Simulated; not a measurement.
# Quasi-harmonic thermodynamics of AgBr (Fm-3m), part 3 of 4

Aim: the lattice, expansion, heat capacity and bulk modulus of AgBr as it warms.

What experiment has found for this phase:
- volume expansion coefficient 102.3 1e-6/K near room temperature (given in “Descriptors for thermal expansion in solids”, 2017, arXiv:1701.03966)

DFT LDA, scalar-relativistic, plane waves, PAW.

So far. Step 4 (Tight relaxation): The residual pressure is 1.8e-4 GPa, small enough for phonons. Step 5 (Relaxing at another setting): The residual pressure is 0.0014 GPa, small enough for phonons. The relaxed cell has a = 5.584 Å (conventional setting).

The database entry behind the starting cell differs from later determinations by our own check (about 0.6 % short of the room-temperature cell), so it need not match the best structure at ambient conditions.

## Step 6: Phonons on strained cells, cutoff 550 eV

The study relaxes the crystal at several strains, solves the phonons on some of them and minimises the free energy at each temperature (static energy, vibrations, the electrons in a metal, and PV under a set pressure); the q-mesh sets how far the force constants reach.

Contents of input.yaml:

```yaml
crystal:
  lattice:
    - [0.0, 2.7918931676, 2.7918931676]
    - [2.7918931676, 0.0, 2.7918931676]
    - [2.7918931676, 2.7918931676, 0.0]
  atoms:
    - { symbol: Ag, position: [0.0, 0.0, 0.0] }
    - { symbol: Br, position: [0.5, 0.5, 0.5] }
kpoints:
  mp_grid: { grid: [12, 12, 12] }
hamiltonian:
  xc: lda
scf:
  occupations: { method: fixed }
output:
  eigenvalues: true
basis:
  ecutwfc: 550.0
phonons:
  method: dfpt
  qmesh: [4, 4, 4]
  temperatures: { t_max: 500.0, t_step: 25 }
  thermal_expansion: {}
```

Started as:

```bash
dft run input.yaml --threads 4 --pin off --max-ram 8192MiB --backend cpu --events-out ev --progress --plain --runs-dir out
```

Numbers of over 12 decimals in the logs are rounded to 6 here.

Log:

```text
[...]
Crystal: 2 atoms, lattice volume = 43.524 Å³
Basis set: ecut = 550 eV, 1243 PW (Γ), exchange–correlation on 64×64×64 points (8 copies of the dense FFT grid, shifted against one another)
Bands: 17, of which v1, the nominal top of the filled ones, is band 13 counted from 1 (12 counted from 0)
Symmetry: 48 space group operations
[...]
k-points: 72 of 1728
[...]
SCF iter   1: F=—  HF=-10152.482624 eV  |F-HF|=—  |Δ(HF+E_count)|=         —  Δρ=9.84e-3  dr2=3.36e-2  ethr=1.77e-3  ⟨swp⟩=5.0  Hψ=5141  notcnv=0  defer=138
[...]
SCF iter   8: F=-10152.474125 eV  HF=-10152.474125 eV  |F-HF|=0.00e0  |Δ(HF+E_count)|=  1.09e-11  Δρ=5.24e-8  dr2=5.11e-13  ethr=1.00e-12  ⟨swp⟩=8.1  Hψ=6913  notcnv=0
SCF 1 converged in 8 iterations: F = -10152.474125 eV  dr2 = 5.11e-13
[...]
relax step   1: F+E_penalty+E_count = -10152.47412489 eV  Δ(F+E_penalty+E_count) = +0.000e0 eV  max|allowed force component| = 6.804e-30 eV/Å  Δτ_max = 0.0000 Å  (8 SCF iters, accepted)
SCF converged after 8 iterations
Free energy (F): -10152.474125 eV
[...]
Internal energy: -10152.474125 eV  (E = F + TS)
E sigma→0 (E₀):  -10152.474125 eV
Fermi energy:    9.344272 eV
[...]
--- Stress (GPa, compression-positive) ---
        0.001401       0.000000      -0.000000
       -0.000000       0.001401      -0.000000
        0.000000      -0.000000       0.001401
  P = ⅓ Tr σ = 0.0014 GPa (0.014 kbar)
--- Band table (eV; the first three rows and the last of 72) ---
  k-point 0: bands = [... 9 lower, 6.0976, 7.1017, 7.1017, 7.1017, 9.7271, 19.1840, 19.1840, 19.1840]
  k-point 1: bands = [... 9 lower, 6.1201, 6.8344, 7.3826, 7.3826, 10.2160, 18.2827, 19.0618, 19.0618]
  k-point 2: bands = [... 9 lower, 6.1879, 6.6433, 7.9015, 7.9015, 11.1802, 17.1625, 18.3699, 18.3699]
  k-point 71: bands = [... 9 lower, 6.6517, 6.7046, 6.7046, 7.4816, 13.0765, 16.2900, 16.8688, 16.8688]
── thermal expansion: 3 new cells, 3 in all ──
thermal expansion: relaxation of cell 2
thermal expansion: relaxation of cell 3
── thermal expansion: 2 new cells, 5 in all ──
thermal expansion: relaxation of cell 4
thermal expansion: lower-state search of cell 4
thermal expansion: electrons of cell 4
thermal expansion: phonons of cell 4
thermal expansion: relaxation of cell 5
thermal expansion: electrons of cell 1
thermal expansion: electrons of cell 2
thermal expansion: electrons of cell 3
thermal expansion: electrons of cell 5
thermal expansion: phonons of cell 5
── thermal expansion: 5 new cells, 10 in all ──
thermal expansion: relaxation of cell 6
thermal expansion: relaxation of cell 7
thermal expansion: relaxation of cell 8
thermal expansion: relaxation of cell 9
thermal expansion: relaxation of cell 10
thermal expansion: electrons of cell 6
thermal expansion: electrons of cell 7
thermal expansion: electrons of cell 8
thermal expansion: electrons of cell 9
thermal expansion: electrons of cell 10
thermal expansion: phonons of cell 6
thermal expansion: phonons of cell 7
── thermal expansion: 1 new cells, 11 in all ──
thermal expansion: relaxation of cell 11
thermal expansion: electrons of cell 11
thermal expansion: phonons of cell 11
WARN: thermal expansion: vibrations_at_or_below_zero in the phonons of 1 cell: 11
--- Relaxed structure (1 steps of the walk, 1 accepted, 0 SCFs on fresh bases) ---
  F+E_penalty+E_count = -10152.47412489 eV   max|allowed force component| = 6.804e-30 eV/Å
  atoms:
    - { symbol: Ag, position: [0.0, 0.0, 0.0] }
    - { symbol: Br, position: [0.5, 0.5, 0.5] }
--- Thermal expansion: 11 cells in 4 rounds, 0 GPa ---
  no lower state was reached at cell 4
  without vibrations: a 3.94836, b 3.94836, c 3.94836 Å, V 43.5247 Å³, B 63.30 GPa
  at 0 K: a 3.95478, b 3.95478, c 3.95478 Å, V 43.7373 Å³, B 61.92 GPa
  zero-point expansion: a +0.163, b +0.163, c +0.163, V +0.488 %
      T/K        a/Å        b/Å        c/Å       V/Å³ | expansion of a, b, c, V (1e-6/K)   | that of V in the mean from 25 °C | C_P, C_V (J/mol K of the cell) | B_T, B_S (GPa)
     0.00    3.95478    3.95478    3.95478    43.7373 |    0.00    0.00    0.00    0.00 |   71.35 |     0.000     0.000 |    61.92    61.92
    50.00    3.95596    3.95596    3.95596    43.7766 |   14.75   14.75   14.75   44.26 |   82.18 |    31.759    31.601 |    61.29    61.60
   100.00    3.95982    3.95982    3.95982    43.9046 |   22.67   22.67   22.67   68.00 |   88.46 |    44.492    43.768 |    59.23    60.21
   150.00    3.96468    3.96468    3.96468    44.0665 |   26.19   26.19   26.19   78.56 |   93.86 |    48.422    47.035 |    56.48    58.14
   200.00    3.97018    3.97018    3.97018    44.2501 |   29.31   29.31   29.31   87.94 |   99.81 |    50.465    48.280 |    53.02    55.42
   250.00    3.97637    3.97637    3.97637    44.4575 |   33.23   33.23   33.23   99.69 |  107.09 |    52.115    48.873 |    48.73    51.96
   298.15    3.98323    3.98323    3.98323    44.6879 |   38.75   38.75   38.75  116.25 |       - |    53.921    49.190 |    43.63    47.83
   325.00    3.98760    3.98760    3.98760    44.8353 |   43.21   43.21   43.21  129.64 |  122.81 |    55.246    49.311 |    40.25    45.09
   375.00    3.99746    3.99746    3.99746    45.1686 |   57.33   57.33   57.33  171.98 |  139.96 |    59.267    49.473 |    32.46    38.89
   425.00    4.01211    4.01211    4.01211    45.6672 |   98.58   98.58   98.58  295.74 |  172.76 |    71.143    49.588 |    21.09    30.25
   475.00  the crystal comes to no rest above 450 K within reach of its cells
   500.00  the crystal comes to no rest above 450 K within reach of its cells
  the static fit leaves 0.000 meV an atom of the energies and, of the stresses, 0.000 GPa of each cell's largest along a strain (root mean squares over the cells), whose Pulay part it has at -0.007 GPa
  vibrations' free energy: its fit passes through its cells
  the electrons' free energy at temperature is in it; its fit leaves 0.0000 meV an atom at the most
  free energies summed between the sampled wave vectors
  estimated error of the fitted expansion in any direction: up to 174.094e-6/K, at 400 K, with few degrees of freedom, not available at 1 of 19 temperatures (an estimate, not a bound: it was exceeded on models of known expansion)
  by sums over the sampled wave vectors an expansion of the volume parts by up to 697.59e-6/K
  by a static energy of one degree less an expansion of the volume parts by up to 5.97e-6/K
  vibrations at or below zero in cell 11 at the wave vectors that are sampled (0.125 modes a cell, the lowest at -21.3 cm⁻¹): the cell is left out of the free energy
  vibrations at or below zero in cell 11 between the wave vectors that are sampled (0.067 modes a cell, the lowest at -21.3 cm⁻¹): the cell is left out of the free energy
  the FFT grids of the static calculations differ: 30 × 30 × 30, 32 × 32 × 32
  band gaps on the cells' k-points are 0.375 to 0.394 eV
  vibrations_at_or_below_zero in the phonons of 1 cell: 11
```

It took 45 min on 4 threads of Arm Neoverse V1, shared host; peak memory 3.6 GiB; 2.9 h of CPU time.

This step gave:

| Property | Result |
| --- | --- |
| pressure | 0.001401 GPa |
| volume expansion coefficient at 298 K | 116.2 1e-6/K |
| C_P at 298 K | 26.96 J/mol-atom/K |
| entropy at 298 K | 51.96 J/mol-atom/K |
| isothermal bulk modulus at 298 K | 43.63 GPa |
| Grüneisen parameter at 298 K | 2.775 |
| volume at 298 K | 22.34 Å³/atom |
| principal linear expansion coefficients at 298 K | 38.75, 38.75, 38.75 1e-6/K |

Strained cells of the study; zero-point energy where phonons were solved; the pressures are stresses at a fixed cutoff and can carry an offset from the finite basis. Expansion cells, by row:

| cell | \|a\| (Å) | \|b\| (Å) | \|c\| (Å) | V (Å³/atom) | E - E_lowest (meV/atom) | pressure, compression positive (GPa) | gap (eV) | zero-point energy (meV/atom) |
| --- | --- | --- | --- | --- | --- | --- | --- | --- |
| 1 | 3.948 | 3.948 | 3.948 | 21.76 | 0 | -0.006 | 0.3829 | - |
| 2 | 3.98 | 3.98 | 3.98 | 22.29 | 2.389 | -1.426 | 0.3775 | - |
| 3 | 3.917 | 3.917 | 3.917 | 21.25 | 2.526 | 1.606 | 0.3915 | - |
| 4 | 3.949 | 3.949 | 3.949 | 21.77 | 0 | -0.027 | 0.3828 | 15.68 |
| 5 | 3.969 | 3.969 | 3.969 | 22.1 | 0.986 | -0.935 | 0.3791 | 15.06 |
| 6 | 3.998 | 3.998 | 3.998 | 22.59 | 5.774 | -2.152 | 0.3759 | 14.12 |
| 7 | 4.023 | 4.023 | 4.023 | 23.01 | 12.66 | -3.061 | 0.3753 | 13.31 |
| 8 | 3.91 | 3.91 | 3.91 | 21.13 | 3.893 | 2.019 | 0.3941 | - |
| 9 | 3.929 | 3.929 | 3.929 | 21.45 | 0.938 | 0.957 | 0.3878 | - |
| 10 | 4.055 | 4.055 | 4.055 | 23.57 | 25.13 | -4.099 | 0.3771 | - |
| 11 | 4.044 | 4.044 | 4.044 | 23.39 | 20.66 | -3.779 | 0.3762 | 12.57 |

Quasi-harmonic; a, b, c are the run's own cell vectors. Expansion, by row:

| T (K) | a (Å) | b (Å) | c (Å) | alpha (deg) | beta (deg) | gamma (deg) | cell volume (Å³/cell) | alpha_a (1e-6/K) | alpha_b (1e-6/K) | alpha_c (1e-6/K) | alpha_V (1e-6/K) | C_P (J/mol-atom/K) | C_V (J/mol-atom/K) | S (J/mol-atom/K) | B_T (GPa) | B_S (GPa) | Grueneisen | extrapolation | fit error (1e-6/K) |
| --- | --- | --- | --- | --- | --- | --- | --- | --- | --- | --- | --- | --- | --- | --- | --- | --- | --- | --- | --- |
| 0 | 3.955 | 3.955 | 3.955 | 60 | 60 | 60 | 43.74 | 0 | 0 | 0 | 0 | 0 | 0 | 0 | 61.92 | 61.92 | - | 0 | 0 |
| 25 | 3.955 | 3.955 | 3.955 | 60 | 60 | 60 | 43.74 | 5.39 | 5.39 | 5.39 | 16.17 | 7.311 | 7.305 | 3.565 | 61.89 | 61.94 | 1.805 | 0 | 0.72 |
| 50 | 3.956 | 3.956 | 3.956 | 60 | 60 | 60 | 43.78 | 14.75 | 14.75 | 14.75 | 44.26 | 15.88 | 15.8 | 11.55 | 61.29 | 61.6 | 2.263 | 0 | 0.62 |
| 75 | 3.958 | 3.958 | 3.958 | 60 | 60 | 60 | 43.83 | 19.84 | 19.84 | 19.84 | 59.52 | 20.13 | 19.92 | 18.9 | 60.36 | 61 | 2.38 | 0 | 2.16 |
| 100 | 3.96 | 3.96 | 3.96 | 60 | 60 | 60 | 43.9 | 22.67 | 22.67 | 22.67 | 68 | 22.25 | 21.88 | 25.01 | 59.23 | 60.21 | 2.433 | 0 | 3.53 |
| 125 | 3.962 | 3.962 | 3.962 | 60 | 60 | 60 | 43.98 | 24.59 | 24.59 | 24.59 | 73.78 | 23.44 | 22.92 | 30.11 | 57.94 | 59.26 | 2.47 | 0 | 4.53 |
| 150 | 3.965 | 3.965 | 3.965 | 60 | 60 | 60 | 44.07 | 26.19 | 26.19 | 26.19 | 78.56 | 24.21 | 23.52 | 34.46 | 56.48 | 58.14 | 2.503 | 0 | 5.07 |
| 175 | 3.967 | 3.967 | 3.967 | 60 | 60 | 60 | 44.16 | 27.71 | 27.71 | 27.71 | 83.12 | 24.77 | 23.89 | 38.23 | 54.84 | 56.86 | 2.537 | 0 | 5.01 |
| 200 | 3.97 | 3.97 | 3.97 | 60 | 60 | 60 | 44.25 | 29.31 | 29.31 | 29.31 | 87.94 | 25.23 | 24.14 | 41.57 | 53.02 | 55.42 | 2.573 | 0 | 4.22 |
| 225 | 3.973 | 3.973 | 3.973 | 60 | 60 | 60 | 44.35 | 31.12 | 31.12 | 31.12 | 93.35 | 25.65 | 24.31 | 44.57 | 50.99 | 53.79 | 2.614 | 0 | 2.42 |
| 250 | 3.976 | 3.976 | 3.976 | 60 | 60 | 60 | 44.46 | 33.23 | 33.23 | 33.23 | 99.69 | 26.06 | 24.44 | 47.29 | 48.73 | 51.96 | 2.661 | 0 | 1.33 |
| 275 | 3.98 | 3.98 | 3.98 | 60 | 60 | 60 | 44.57 | 35.8 | 35.8 | 35.8 | 107.4 | 26.5 | 24.53 | 49.8 | 46.22 | 49.93 | 2.716 | 0 | 7.11 |
| 298.1 | 3.983 | 3.983 | 3.983 | 60 | 60 | 60 | 44.69 | 38.75 | 38.75 | 38.75 | 116.2 | 26.96 | 24.59 | 51.96 | 43.63 | 47.83 | 2.775 | 0 | 15.66 |
| 300 | 3.984 | 3.984 | 3.984 | 60 | 60 | 60 | 44.7 | 39.02 | 39.02 | 39.02 | 117 | 27 | 24.6 | 52.12 | 43.41 | 47.65 | 2.78 | 0 | 16.53 |
| 325 | 3.988 | 3.988 | 3.988 | 60 | 60 | 60 | 44.84 | 43.21 | 43.21 | 43.21 | 129.6 | 27.62 | 24.66 | 54.31 | 40.25 | 45.09 | 2.857 | 0 | 32.03 |
| 350 | 3.992 | 3.992 | 3.992 | 60 | 60 | 60 | 44.99 | 48.94 | 48.94 | 48.94 | 146.8 | 28.45 | 24.7 | 56.38 | 36.64 | 42.2 | 2.951 | 0 | 57.96 |
| 375 | 3.997 | 3.997 | 3.997 | 60 | 60 | 60 | 45.17 | 57.33 | 57.33 | 57.33 | 172 | 29.63 | 24.74 | 58.38 | 32.46 | 38.89 | 3.07 | 0 | 102.5 |
| 400 | 4.004 | 4.004 | 4.004 | 60 | 60 | 60 | 45.38 | 71.01 | 71.01 | 71.01 | 213 | 31.58 | 24.77 | 60.35 | 27.46 | 35.01 | 3.228 | 0 | 174.1 |
| 425 | 4.012 | 4.012 | 4.012 | 60 | 60 | 60 | 45.67 | 98.58 | 98.58 | 98.58 | 295.7 | 35.57 | 24.79 | 62.37 | 21.09 | 30.25 | 3.458 | 0 | 50.73 |
| 450 | 4.026 | 4.026 | 4.026 | 60 | 60 | 60 | 46.13 | 204.7 | 204.7 | 204.7 | 614.2 | 51.55 | 24.82 | 64.71 | 11.33 | 23.54 | 3.896 | 0.04 | - |

The expansion coefficient by temperature; values in 1e-6/K:

| temperature (K) | volume | principal 1 |
| --- | --- | --- |
| 0 | 0 | 0 |
| 25 | 16.2 | 5.39 |
| 50 | 44.3 | 14.8 |
| 75 | 59.5 | 19.8 |
| 100 | 68 | 22.7 |
| 125 | 73.8 | 24.6 |
| 150 | 78.6 | 26.2 |
| 175 | 83.1 | 27.7 |
| 200 | 87.9 | 29.3 |
| 225 | 93.3 | 31.1 |
| 250 | 99.7 | 33.2 |
| 275 | 107 | 35.8 |
| 298 | 116 | 38.8 |
| 300 | 117 | 39.0 |
| 325 | 130 | 43.2 |
| 350 | 147 | 48.9 |
| 375 | 172 | 57.3 |
| 400 | 213 | 71.0 |
| 425 | 296 | 98.6 |
| 450 | 614 | 205 |

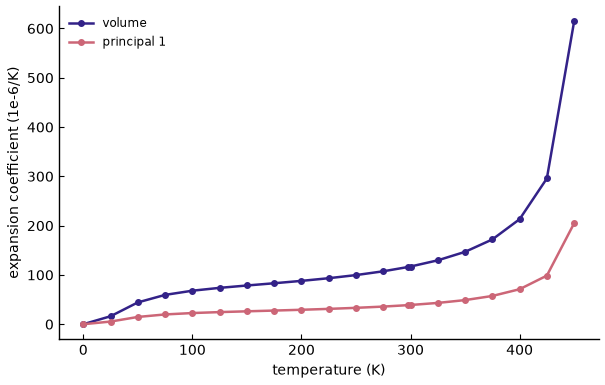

Expansion coefficient against temperature.

At 298 K the volume expansion is 116 × 10⁻⁶/K and B_T is 43.6 GPa.

(Part 3 of 4 ends here.)

[Logs are printed without paths, hosts, clocks, repeated set-up lines and the standing remarks that a program may print on its own settings, such as how far it seeks lower states.]

[Hosts, paths, dates, database ids (printed as entryN), source tags and the programs' standing remarks are cut or masked in the printed files.]

[A step with changed settings may run another functional than the one named; its input shows which.]
